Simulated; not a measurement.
# TlCl: filled and empty states in two spectra

TlCl in the cubic space group Pm3̄m, a = 3.834 Å. A PBE calculation by the program (a plane-wave cutoff of 420 eV and 8 × 8 × 8 k-points); the density of states was taken on 12 × 12 × 12 k-points. Each shell's density of states is weighted with its atomic cross section and its angular factor (unpolarised light, analyser at 60°) and broadened (Gaussian of 0.15 eV, Lorentzian of 0.1 eV growing by 0.05 eV per eV of depth). The inverse spectrum is the broadened density of empty states without matrix elements.

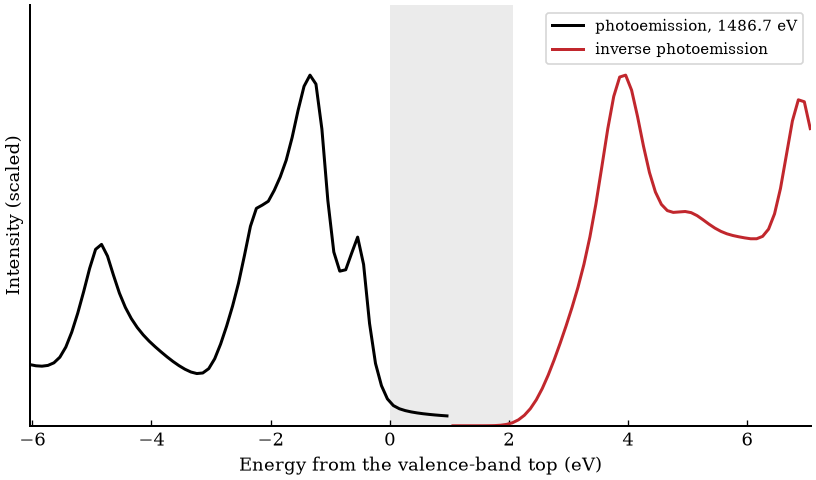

The levels leave a gap of 2.1 eV (shaded). Read at a tenth of each curve's maximum in the plot, the two spectra stand 2.7 eV apart: the photoemission edge lies 0.1 eV below the highest filled state and the inverse spectrum sets in 0.5 eV above the lowest empty state, since few states lie there. By the density of states the highest filled states are mostly Cl 3p (71 %) with Tl 6s (26 %); the lowest empty ones are mostly Tl 6p (80 %).

PBE as a rule gives too small a gap. Spin–orbit coupling is left out. It splits the 6p states of Tl by over 1 eV, which narrows such gaps, often by several tenths of an eV. The Tl 5d level splits in two as well.

Run time: 2.3 s on 4 threads of Arm Neoverse V2, shared host (SCF, bands and DOS, PBE, TlCl, 2 atoms, k-mesh 8×8×8, cutoff 420 eV, dense mesh 12×12×12).
